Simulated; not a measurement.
# LuSb: elastic constants

The task, for LuSb: find the equilibrium cell, relax to small forces and stress and compute the elastic constants.

Computed with an electronic-structure code (DFT r2SCAN, scalar-relativistic, plane waves, PAW, unless a step's input says otherwise).

**What was measured.**

All the values come from films grown by molecular-beam epitaxy on GaSb(001) [1, 2]. The substrate's lattice parameter is about 0.7% larger than that of LuSb [2], so a coherent film would be under slight in-plane tension.

Shubnikov–de Haas (SdH) oscillations at 2 K give Fermi wavevectors for films of two thicknesses. From 40 to 20 monolayers, the hole pocket β at Γ shrinks from 0.1504 to 0.1436 Å⁻¹, while the electron pocket α at X, along its semi-minor axis, barely changes, from 0.112 to 0.1107 Å⁻¹ [1]. The source attributes the change in electronic structure to dimensional confinement [1]. The 40-monolayer values are therefore the ones to set beside a bulk calculation; the thinner film calls for a slab.

Effective masses come from two techniques. Thermal damping of the SdH oscillations gives 0.19 mₑ for α and 0.22 mₑ for β in a 14.2 nm film [2]. These are cyclotron masses, to be compared with a calculated orbital average. Parabolic fits to photoemission bands give masses along single directions: 0.09 and 1.02 mₑ along the minor and major axes of α, 0.26 mₑ for β along [100], and 0.45 and 0.36 mₑ for the hole pocket δ along [100] and [110] [2]. Spin–orbit coupling is essential in calculating the hole masses, since it splits the Sb 5p bands at Γ by several tenths of an eV.

A Bloch–Grüneisen description of the resistivity gives a Debye temperature of 267 K, far below that of single crystals [2]. It comes from a thin film with growth defects and is doubtful as a test of bulk phonons.

Sources

[1] "Controlling magnetoresistance by tuning semimetallicity through dimensional confinement and heteroepitaxy" (2020, arXiv:2002.06167)
[2] "Weak antilocalization in quasi-two-dimensional electronic states of epitaxial LuSb thin films" (2019, arXiv:1902.00048)

The values used for the comparison:

“Electronic structure of RSb (R = Y, Ce, Gd, Dy, Ho, Tm, Lu) studied by angle-resolved photoemission spectroscopy”, 2017, arxiv:1704.06237 quotes, for a bulk crystal of LuSb: lattice constant a 6.06 Å.

The runs below are set against these values where they give the same quantity.

## 1. The starting structure

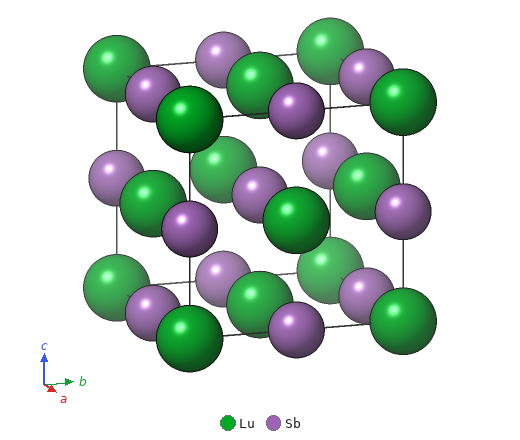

The starting structure, seen slightly off an axis (lutetium green, antimony purple). Atoms on the faces are drawn again on the opposite ones. The cell drawn here is the conventional one.

Coordinates:

```xyz
2
Lattice="0.0000 3.0393 3.0393 3.0393 0.0000 3.0393 3.0393 3.0393 0.0000" Properties=species:S:1:pos:R:3 pbc="T T T"
Lu    0.0000    0.0000    0.0000
Sb    3.0393    3.0393    3.0393
```

The structure comes from the Materials Project (structure only).

## 2. A first look at the start

Contents of input.yaml:

```yaml
crystal:
  lattice:
    - [0.0, 3.0393308489, 3.0393308489]
    - [3.0393308489, 0.0, 3.0393308489]
    - [3.0393308489, 3.0393308489, 0.0]
  atoms:
    - { symbol: Lu, position: [0.0, 0.0, 0.0] }
    - { symbol: Sb, position: [0.5, 0.5, 0.5] }
basis:
  ecutwfc: 500
kpoints:
  mp_grid: { grid: [6, 6, 6] }
hamiltonian:
  xc: r2scan
scf:
  occupations: { method: gaussian, width: 0.1 }
output:
  forces: true
  stress: true
  eigenvalues: true
```

Run with:

```sh
$ dft run input.yaml --threads 1 --pin off --max-ram 2560MiB --backend cpu --events-out ev --progress --plain --runs-dir out
```

The program printed, shortened:

```text
Warning: RAYON_NUM_THREADS=1 ignored (pool sized by the plan → 1); use --threads N
[...]
Pseudopotentials: kind: paw
Pseudopotential: Lu, paw, valence charge 25, recommended cutoff 500 eV (meta_gga), Lu.paw
Pseudopotential: Sb, paw, valence charge 15, recommended cutoff 500 eV (meta_gga), Sb.paw
Functional definition: r2SCAN
[...]
Crystal: 2 atoms, lattice volume = 56.152 Å³
Basis set: ecut = 500 eV, 1411 PW (Γ), exchange–correlation on 128×128×128 points (64 copies of the dense FFT grid, shifted against one another)
Bands: 24, of which v1, the nominal top of the filled ones, is band 20 counted from 1 (19 counted from 0)
Symmetry: 48 space group operations
Space group: Fm-3m (ITA 225), of the structure as read, at distance tolerance 3.8e-5 Å
k-points: 16 of 216
[...]
SCF iter   1: F=—  HF=-21245.262967 eV  |F-HF|=—  |Δ(HF+E_count)|=         —  Δρ=7.32e-3  dr2=2.16e-2  dr2_τ=1.33e-2  ethr=1.77e-3  ⟨swp⟩=5.6  Hψ=1611  notcnv=0
[...]
SCF iter   7: F=-21245.266926 eV  HF=-21245.266926 eV  |F-HF|=2.46e-9  |Δ(HF+E_count)|=   3.30e-8  Δρ=2.54e-6  dr2=8.94e-10  dr2_τ=2.67e-10  ethr=1.75e-10  ⟨swp⟩=5.3  Hψ=1660  notcnv=0
[...]
SCF converged after 7 iterations
Free energy (F): -21245.266926 eV
[...]
E sigma→0 (E₀):  -21245.266831 eV
Entropy (-TS):   -0.000190 eV (-0.095 meV/atom)
Fermi energy:    12.201204 eV
[...]
--- Forces (eV/Å), atoms counted from 1 ---
  atom   1  Lu    -0.00000000     0.00000000    -0.00000000
  atom   2  Sb     0.00000000    -0.00000000     0.00000000
[...]
--- Stress (GPa, compression-positive) ---
       -0.004510       0.000000      -0.000000
        0.000000      -0.004510       0.000000
        0.000000      -0.000000      -0.004510
  P = ⅓ Tr σ = -0.0045 GPa (-0.045 kbar)
--- Band table (eV; the first three rows and the last of 16) ---
  k-point 0: bands = ["-46.0305", "-16.4667", "-16.4667", "-16.4262", "-16.4262", "-16.4262", "-16.0350", "-16.0350", "-16.0350", "1.4754", "6.8125", "6.8125", "6.8125", "6.8343", "6.8597", "6.8597", "6.8597", "13.0648", "13.0648", "13.0648", "13.7539", "13.7539", "13.7539", "14.3788"]
[...]
```

It took 8.2 s on 1 thread of Intel Xeon at 2.50GHz (Skylake/Cascade Lake), shared host; peak memory 0.5 GiB.

Read-out: pressure 0.0 GPa, largest force 0.00 eV/Å, gap on this mesh none (metal). By this gap the next run takes a mesh of 12×12×12.

## 3. Relaxing cell and atoms

input.yaml: that of step 2 with these lines changed.

```diff
@@ -11,3 +11,3 @@
 kpoints:
-  mp_grid: { grid: [6, 6, 6] }
+  mp_grid: { grid: [12, 12, 12] }
 hamiltonian:
@@ -20 +20,6 @@
   eigenvalues: true
+relax:
+  adjacent_minimum: "off"
+  f_tol: 0.005
+  max_steps: 80
+  cell: { stress_tol: 0.05 }
```

Run with:

```sh
$ dft run input.yaml --threads 1 --pin off --max-ram 2560MiB --backend cpu --events-out ev --progress --plain --runs-dir out
```

The program printed, shortened:

```text
Warning: RAYON_NUM_THREADS=1 ignored (pool sized by the plan → 1); use --threads N
[...]
[... 4 set-up lines as earlier in the session ...]
[...]
Crystal: 2 atoms, lattice volume = 56.152 Å³
Basis set: ecut = 500 eV, 1411 PW (Γ), exchange–correlation on 128×128×128 points (64 copies of the dense FFT grid, shifted against one another)
Bands: 24, of which v1, the nominal top of the filled ones, is band 20 counted from 1 (19 counted from 0)
[... 2 set-up lines as earlier in the session ...]
k-points: 72 of 1728
[...]
  atom   1  Lu    -0.00000000     0.00000000     0.00000000
  atom   2  Sb     0.00000000    -0.00000000     0.00000000
[...]
--- Stress (GPa, compression-positive) ---
       -0.001001      -0.000000      -0.000000
       -0.000000      -0.001001      -0.000000
       -0.000000      -0.000000      -0.001001
  P = ⅓ Tr σ = -0.0010 GPa (-0.010 kbar)
--- Band table (eV; the first three rows and the last of 72) ---
[... band rows left out ...]
[...]
--- Relaxed structure (3 steps of the walk, 3 accepted, 1 SCFs on fresh bases) ---
  F+E_penalty+E_count = -21245.27044052 eV   max|allowed force component| = 1.664e-28 eV/Å   (the final SCF, on the basis selected at the relaxed cell)
  cell:  # Å, volume = 56.0321 Å³
    - [-7.897826650988163e-34, 3.0371682754472764, 3.0371682754472764]
    - [3.0371682754472764, -1.2228863413287715e-33, 3.0371682754472764]
    - [3.0371682754472764, 3.0371682754472764, -1.1974094811642937e-33]
  atoms:
    - { symbol: Lu, position: [-2.268997310993444e-37, 1.856452345325527e-37, 5.156812071035066e-37] }
    - { symbol: Sb, position: [0.49999999999999994, 0.49999999999999994, 0.49999999999999994] }
```

Run time: 80 s. Hardware: 1 thread of Intel Xeon at 2.50GHz (Skylake/Cascade Lake), shared host; peak memory 0.6 GiB.

Relaxation path:

| step | E - E(step 1) (eV/cell) | largest force component (eV/Å) | pressure (GPa) | volume (Å³) |
| --- | --- | --- | --- | --- |
| 1 | 0.0000 | 0.0000 | -0.14 | 56.15 |
| 2 | -0.0001 | 0.0000 | 0.12 | 55.93 |
| 3 | -0.0001 | 0.0000 | 0.00 | 56.03 |
| 4 | -0.0001 | 0.0000 | 0.00 | 56.03 |

Step 1 is the start. Step 4 repeats the geometry before it on a plane-wave basis chosen anew for that cell, so its energy need not be comparable with the rows above.

Lengths and angles in the start's conventional setting:

|  | before | after | change |
| --- | --- | --- | --- |
| a (Å) | 6.079 | 6.074 | -0.1 % |
| b (Å) | 6.079 | 6.074 | -0.1 % |
| c (Å) | 6.079 | 6.074 | -0.1 % |
| volume (Å³/atom) | 28.08 | 28.02 | -0.2 % |
| shortest distance (Å) | 3.039 | 3.037 | -0.1 % |
| space group (0.01 Å) | Fm-3m | Fm-3m | same |

Forces and stress were held to the start's 48 operations: a distortion of lower symmetry was not tested.

## 4. Relaxing to 0.001 eV/Å, with the smearing for a metal

The response runs start from a cell at rest, found with their own mesh and filling of the bands.

Contents of input.yaml:

```yaml
crystal:
  lattice:
    - [0.0, 3.0371682754, 3.0371682754]
    - [3.0371682754, 0.0, 3.0371682754]
    - [3.0371682754, 3.0371682754, 0.0]
  atoms:
    - { symbol: Lu, position: [0.0, 0.0, 0.0] }
    - { symbol: Sb, position: [0.5, 0.5, 0.5] }
basis:
  ecutwfc: 500
kpoints:
  mp_grid: { grid: [12, 12, 12] }
hamiltonian:
  xc: r2scan
scf:
  occupations: { method: fermi_dirac, width: 0.15 }
output:
  forces: true
  stress: true
  eigenvalues: true
relax:
  adjacent_minimum: "off"
  f_tol: 0.001
  max_steps: 60
  cell: { stress_tol: 0.01 }
```

Run with:

```sh
$ dft run input.yaml --threads 1 --pin off --max-ram 2560MiB --backend cpu --events-out ev --progress --plain --runs-dir out
```

The program printed, shortened:

```text
Warning: RAYON_NUM_THREADS=1 ignored (pool sized by the plan → 1); use --threads N
band count auto-derived: 25, from the close of a first SCF at 24 (N_el = 40.0; filled up to band 20; 24 by the electrons, moments and atoms)
[...]
[... 4 set-up lines as earlier in the session ...]
[...]
Crystal: 2 atoms, lattice volume = 56.032 Å³
Basis set: ecut = 500 eV, 1411 PW (Γ), exchange–correlation on 128×128×128 points (64 copies of the dense FFT grid, shifted against one another)
Bands: 24, of which v1, the nominal top of the filled ones, is band 20 counted from 1 (19 counted from 0)
[... 2 set-up lines as earlier in the session ...]
k-points: 72 of 1728
[...]
Free energy (F): -21245.278474 eV
[...]
E sigma→0 (E₀):  -21245.269311 eV
Entropy (-TS):   -0.018325 eV (-9.163 meV/atom)
Fermi energy:    12.436029 eV
[...]
--- Forces (eV/Å), atoms counted from 1 ---
  atom   1  Lu    -0.00000000    -0.00000000    -0.00000000
  atom   2  Sb     0.00000000    -0.00000000    -0.00000000
[...]
--- Stress (GPa, compression-positive) ---
        0.004448      -0.000000       0.000000
        0.000000       0.004448      -0.000000
       -0.000000       0.000000       0.004448
  P = ⅓ Tr σ = 0.0044 GPa (0.044 kbar)
--- Band table (eV; the first three rows and the last of 72) ---
[... band rows left out ...]
[...]
--- Relaxed structure (1 steps of the walk, 1 accepted, 1 SCFs on fresh bases) ---
  F+E_penalty+E_count = -21245.27847406 eV   max|allowed force component| = 2.202e-29 eV/Å   (the final SCF, on the basis selected at the relaxed cell)
  cell:  # Å, volume = 56.0321 Å³
    - [0.0, 3.0371682754, 3.0371682754]
    - [3.0371682754, 0.0, 3.0371682754]
    - [3.0371682754, 3.0371682754, 0.0]
  atoms:
    - { symbol: Lu, position: [0.0, 0.0, 0.0] }
    - { symbol: Sb, position: [0.5, 0.5, 0.5] }
```

It took 63 s on 1 thread of Intel Xeon at 2.50GHz (Skylake/Cascade Lake), shared host; peak memory 0.6 GiB.

Relaxation path:

| step | E - E(step 1) (eV/cell) | largest force component (eV/Å) | pressure (GPa) | volume (Å³) |
| --- | --- | --- | --- | --- |
| 1 | 0.0000 | 0.0000 | 0.00 | 56.03 |
| 2 | 0.0000 | 0.0000 | 0.00 | 56.03 |

Step 1 is the start. Step 2 repeats the geometry before it on a plane-wave basis chosen anew for that cell, so its energy need not be comparable with the rows above.

Lengths and angles in the start's conventional setting:

|  | before | after | change |
| --- | --- | --- | --- |
| a (Å) | 6.074 | 6.074 | 0.0 % |
| b (Å) | 6.074 | 6.074 | 0.0 % |
| c (Å) | 6.074 | 6.074 | 0.0 % |
| volume (Å³/atom) | 28.02 | 28.02 | 0.0 % |
| shortest distance (Å) | 3.037 | 3.037 | 0.0 % |
| space group (0.01 Å) | Fm-3m | Fm-3m | same |

Forces and stress were held to the start's 48 operations: a distortion of lower symmetry was not tested.

[end of part 1 of 2]
